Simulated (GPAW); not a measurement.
## N K-edge XANES of GaN (P6_3mc)

Aim: the dependence of the N K near-edge features of GaN (P6_3mc) on volume.

Program: GPAW 26.7.0. Level of theory: X-ray absorption from dipole matrix elements to empty bands, plane-wave PAW revPBE. Results are calculated unless marked as measured.

The database entry behind the starting cell differs from later determinations by our own check (about 0.3 % short, ideal inner coordinate), so it need not match the best structure at ambient conditions.

### 1. Starting point

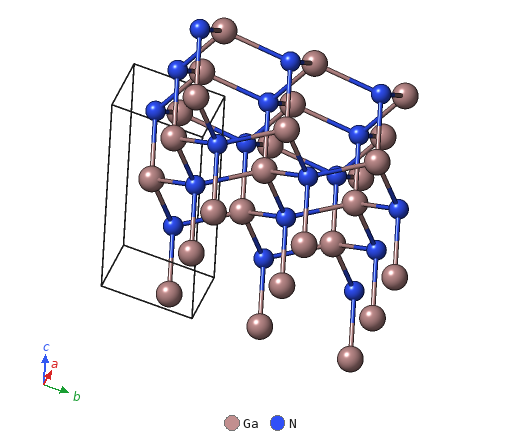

Start, viewed from a free direction; gallium pink, nitrogen blue. 3×3×1 cells are drawn. Some periodic images of atoms are drawn too.

### 2. The field without a hole

A plain self-consistent run shows whether there is a gap, which decides the set-up of the core-hole run.

File scf.py:

```python
import numpy as np
from ase import Atoms
from ase.parallel import parprint, paropen
from gpaw import GPAW, PW, FermiDirac, Mixer, MixerDif, setup_paths
from gpaw.test import gen
setup_paths.insert(0, '.')
gen('N', name='nch1s', xcname='revPBE', corehole=(1, 0, 0), write_xml=True)
from gpaw.mpi import world
world.barrier()

atoms = Atoms('Ga2N2',
    cell=[[3.18, 0, 0],
     [-1.59, 2.75396078, 0],
     [0, 0, 5.166]],
    scaled_positions=[[0.66666667, 0.33333333, 0.5],
     [0.33333333, 0.66666667, 0],
     [0.66666667, 0.33333333, 0.875],
     [0.33333333, 0.66666667, 0.375]],
    pbc=True)
atoms.calc = calc = GPAW(legacy_gpaw=True, mode=PW(500, force_complex_dtype=True), xc='revPBE', setups={2: 'nch1s'},
    kpts={'size': (9, 9, 5), 'gamma': True}, occupations=FermiDirac(0.05),
    charge=0, mixer=Mixer(0.1, 5, 50), maxiter=150,
    convergence={'density': 0.0001, 'eigenstates': 1e-6}, txt='scf.txt')
energy = atoms.get_potential_energy() + calc.get_reference_energy()
ef = calc.get_fermi_level()
out = dict(energy=energy, fermi=ef, forces=atoms.get_forces().tolist())
parprint(f'all-electron energy {energy:.4f} eV, Fermi level {ef:.4f} eV')
ev = np.array([[calc.get_eigenvalues(k, s) for k in range(len(calc.get_ibz_k_points()))] for s in range(calc.get_number_of_spins())])
out['homo'], out['lumo'], out['counts'] = ev[ev < ef].max(), ev[ev > ef].min(), sorted(set((ev < ef).sum((0, 2)).tolist()))
out['filled'] = (ev[:, 0] < ef).sum(1).tolist()
import json
with paropen('out.json', 'w') as f:
    json.dump(out, f)
```

Started as:

```console
$ OMP_NUM_THREADS=1 mpirun -n 4 gpaw python scf.py
```

Numbers of over 12 decimals in the logs are rounded to 6 here.

The program printed:

```text
Input parameters:
  convergence: {density: 0.0001,
                eigenstates: 1e-06}
  kpts: {gamma: True,
         size: (9, 9, 5)}
  maxiter: 150
  mixer: {backend: pulay,
          beta: 0.1,
          method: separate,
          nmaxold: 5,
          weight: 50}
  mode: {ecut: 500.0,
         force_complex_dtype: True,
         name: pw}
  occupations: {fixmagmom: False,
                name: fermi-dirac,
                width: 0.05}
  setups: {2: nch1s}
  xc: revPBE

Initialize ...

[... PAW data sets ...]

Reference energy: -108744.248040  # eV

Spin-paired calculation

[... convergence settings ...]
Symmetries present (total): 2
  [... symmetry matrices ...]

405 k-points: 9 x 9 x 5 Monkhorst-Pack grid
115 k-points in the irreducible part of the Brillouin zone
       k-points in crystal coordinates                weights
   0:     0.00000000    0.00000000    0.00000000          1/405
   1:     0.00000000    0.00000000    0.20000000          2/405
   2:     0.00000000    0.00000000    0.40000000          2/405
   3:     0.00000000    0.11111111   -0.40000000          2/405
   4:     0.00000000    0.11111111   -0.20000000          2/405
   5:     0.00000000    0.11111111    0.00000000          2/405
   6:     0.00000000    0.11111111    0.20000000          2/405
   7:     0.00000000    0.11111111    0.40000000          2/405
   8:     0.00000000    0.22222222   -0.40000000          2/405
   9:     0.00000000    0.22222222   -0.20000000          2/405
          ...
 114:     0.44444444    0.44444444    0.40000000          4/405

Wave functions: Plane wave expansion
  Cutoff energy: 500.000 eV
  Number of coefficients (min, max): 1129, 1165
  Pulay-stress correction: 0.000000 eV/Ang^3 (de/decut=0.000000)
  Using FFTW library
  Wavefunction extrapolation:
    Improved wavefunction reuse through dual PAW basis

Occupation numbers: Fermi-Dirac:
  width: 0.0500  # eV

Eigensolver
   Davidson(niter=2)

Densities:
  Coarse grid: 18*18*27 grid
  Fine grid: 36*36*54 grid
  Total Charge: 0.000000

Density mixing:
  Method: separate
  Backend: pulay
  Linear mixing parameter: 0.1
  old densities: 5
  Width of damping distribution: 1.1
  Damping of long wavelength oscillations: 50

[... Hamiltonian set-up ...]
Number of atoms: 4
Number of atomic orbitals: 16
Number of bands in calculation: 14
Number of valence electrons: 16
Bands to converge: occupied

... initialized

Initializing position-dependent things.

Density initialized from atomic densities
Creating initial wave functions:
  14 bands from LCAO basis set

           N

           Ga
        N

        Ga

Atomic positions and initial magnetic moments

Positions:
   0 Ga     1.590000    0.917987    2.583000    ( 0.0000,  0.0000,  0.0000)
   1 Ga    -0.000000    1.835974    0.000000    ( 0.0000,  0.0000,  0.0000)
   2 N      1.590000    0.917987    4.520250    ( 0.0000,  0.0000,  0.0000)
   3 N     -0.000000    1.835974    1.937250    ( 0.0000,  0.0000,  0.0000)

Unit cell:
           periodic     x           y           z      points  spacing
  1. axis:    yes    3.180000    0.000000    0.000000    18     0.1530
  2. axis:    yes   -1.590000    2.753961    0.000000    18     0.1530
  3. axis:    yes    0.000000    0.000000    5.166000    27     0.1913

  Lengths:   3.180000   3.180000   5.166000
  Angles:   90.000000  90.000000 120.000000

Effective grid spacing dv^(1/3) = 0.1729

iter:   1   -24.795128
iter:   2   -23.197871   -1.41  -0.56
iter:   3   -21.533714   -0.46  -0.67
iter:   4   -21.585421   -1.43  -1.14
iter:   5   -21.547362   -2.08  -1.49
iter:   6   -21.546960   -3.85  -2.51
iter:   7   -21.547338c  -4.52  -2.55
iter:   8   -21.546539c  -3.43  -2.43
iter:   9   -21.546539c  -4.87  -2.97
iter:  10   -21.546518c  -6.17c -2.94
iter:  11   -21.546425c  -4.85  -2.93
iter:  12   -21.546446c  -6.31c -3.42
iter:  13   -21.546454c  -4.55  -3.22
iter:  14   -21.546427c  -4.93  -3.27
iter:  15   -21.546419c  -6.29c -3.51
iter:  16   -21.546419c  -6.63c -4.11c

Converged after 16 iterations.

Dipole moment: (-0.000043, 0.000025, 1.369084) |e|*Ang

Energy contributions relative to reference atoms: (reference = -108744.248040)

Kinetic:        +65.863688
Potential:      -55.830915
External:        +0.000000
XC:             -31.580677
Entropy (-ST):   -0.000000
Local:           +0.001484
SIC:             +0.000000
--------------------------
Free energy:    -21.546419
Extrapolated:   -21.546419

Showing only first 2 kpts
 Kpt  Band  Eigenvalues  Occupancy
  0     6      6.73037    2.00000
  0     7      6.73041    2.00000
  0     8      8.69515    0.00000
  0     9     11.08685    0.00000

  1     6      6.60100    2.00000
  1     7      6.60104    2.00000
  1     8      9.60493    0.00000
  1     9     11.16125    0.00000

Fermi level: 7.80003

Gap: 1.965 eV
Transition (v -> c):
  (s=0, k=0, n=7, [0.00, 0.00, 0.00]) -> (s=0, k=0, n=8, [0.00, 0.00, 0.00])
No difference between direct/indirect transitions

Forces in eV/Ang:
  0 Ga    0.00000   -0.00002   -0.18921
  1 Ga    0.00000    0.00002   -0.18840
  2 N     0.00000   -0.00002    0.21229
  3 N     0.00000    0.00002    0.16232
Scalar-relativistic atomic revPBE calculation for N (Nitrogen, Z=7)
Core hole in 1s state (1s occupation: 2.0)
300 radial gridpoints.
|------------------------------------------------|
|------------------------------------------------|
[... the atom generator's iteration count ...]

Energy contributions:
-------------------------
Kinetic:      +54.393663
XC:            -6.623569
Potential:   -102.275984
-------------------------
Total:        -54.505890

state      eigenvalue         ekin         rmax
-----------------------------------------------
1s^2.0 :   -14.147846    22.099152        0.148
2s^2.0 :    -0.684237     2.373080        1.014
2p^3.0 :    -0.258521     1.816400        0.978
-----------------------------------------------
(units: Bohr and Hartree)

Generating PAW setup
Kinetic energy of the core from tauc = 44.225605
Cutoffs:
rc(s)=1.140
rc(p)=1.000
rc(d)=1.090
rc(vbar)=1.120
rc(comp)=1.090
rc(nct)=1.140

Kinetic energy of the core states: 44.198304
Charge: 0.0
Core electrons: 2.0
Valence electrons: 5.0
Pseudo-core charge: 0.012363
Shape function alpha=8.417
Pseudo-electron charge 5.022049
state    eigenvalue         norm
--------------------------------
2s(2) :    -0.684237     1.073730
*s    :     0.315763
2p(3) :    -0.258521     0.954075
*p    :     0.741479
*d    :     0.000000
--------------------------------

Diagonalizing with gridspacing h=0.050

state   all-electron     PAW
-------------------------------
2s:      -0.684237    -0.685307
2p:      -0.258521    -0.260598
*d:                    0.046022
*f:                    0.074724
-------------------------------
all-electron energy -108765.7945 eV, Fermi level 7.8000 eV
```

It took 13 s on 4 MPI ranks of Arm Neoverse V2, shared host; peak memory 0.18 GiB.

The mesh shows a gap of 1.96 eV, so the hole is first treated in a charged cell, without the excited electron.

### 3. Supercell without a hole, the energy reference

The photon energy needs a difference of total energies, so the cell and mesh of the coming hole run are first run without a hole.

scf.py, as its differences from that of step 2:

```diff
@@ -10,13 +10,21 @@
 
-atoms = Atoms('Ga2N2',
-    cell=[[3.18, 0, 0],
-     [-1.59, 2.75396078, 0],
-     [0, 0, 5.166]],
-    scaled_positions=[[0.66666667, 0.33333333, 0.5],
+atoms = Atoms('Ga6N6',
+    cell=[[0, -5.50792157, 0],
+     [4.77, -2.75396078, 0],
+     [-1.59, 2.75396078, 5.166]],
+    scaled_positions=[[0.83333333, 0.5, 0.5],
+     [0.16666667, 0.83333333, 0.5],
+     [0.5, 0.16666667, 0.5],
+     [0.66666667, 0, 0],
+     [0, 0.33333333, 0],
      [0.33333333, 0.66666667, 0],
-     [0.66666667, 0.33333333, 0.875],
-     [0.33333333, 0.66666667, 0.375]],
+     [0.95833333, 0.625, 0.875],
+     [0.29166667, 0.95833333, 0.875],
+     [0.625, 0.29166667, 0.875],
+     [0.79166667, 0.125, 0.375],
+     [0.125, 0.45833333, 0.375],
+     [0.45833333, 0.79166667, 0.375]],
     pbc=True)
-atoms.calc = calc = GPAW(legacy_gpaw=True, mode=PW(500, force_complex_dtype=True), xc='revPBE', setups={2: 'nch1s'},
-    kpts={'size': (9, 9, 5), 'gamma': True}, occupations=FermiDirac(0.05),
+atoms.calc = calc = GPAW(legacy_gpaw=True, mode=PW(500, force_complex_dtype=True), xc='revPBE', setups={6: 'nch1s'},
+    kpts={'size': (4, 4, 4), 'gamma': True}, occupations=FermiDirac(0.02),
     charge=0, mixer=Mixer(0.1, 5, 50), maxiter=150,
```

The program printed:

```text
Input parameters:
  convergence: {density: 0.0001,
                eigenstates: 1e-06}
  kpts: {gamma: True,
         size: (4, 4, 4)}
  maxiter: 150
  mixer: {backend: pulay,
          beta: 0.1,
          method: separate,
          nmaxold: 5,
          weight: 50}
  mode: {ecut: 500.0,
         force_complex_dtype: True,
         name: pw}
  occupations: {fixmagmom: False,
                name: fermi-dirac,
[...]
2s(2) :    -0.684237     1.073730
*s    :     0.315763
2p(3) :    -0.258521     0.954075
*p    :     0.741479
*d    :     0.000000
--------------------------------

Diagonalizing with gridspacing h=0.050

state   all-electron     PAW
-------------------------------
2s:      -0.684237    -0.685307
2p:      -0.258521    -0.260598
*d:                    0.046022
*f:                    0.074724
-------------------------------
all-electron energy -326297.3739 eV, Fermi level 7.4876 eV
[key lines of the parts left out:]
Converged after 17 iterations.
Dipole moment: (3.074584, -5.325351, 4.104923) |e|*Ang
Free energy:    -64.630013
Fermi level: 7.48762
```

Wall time 28 s (4 MPI ranks); peak memory 0.26 GiB; 1.8 min of CPU time.

Reference energy: -326297.374 eV with the cores included.

(Part 1 of 4 ends here.)

[Banner, clock and machine lines of the logs are left out without a mark of their own.]

[Logs are printed without paths, hosts, clocks, repeated set-up lines and the standing remarks that a program may print on its own settings, such as how far it seeks lower states.]

[Hosts, paths, dates, database ids (printed as entryN), source tags and the programs' standing remarks are cut or masked in the printed files.]

[Lists of maxima count a maximum above −3 eV only where it reaches 4 % of the highest in the window and stands out from its surroundings by 2 % of it (1.5 % where it reaches 55 %); shoulders and weaker maxima are passed over, and of the rest the first, up to two pre-edge ones and the few strongest are named.]
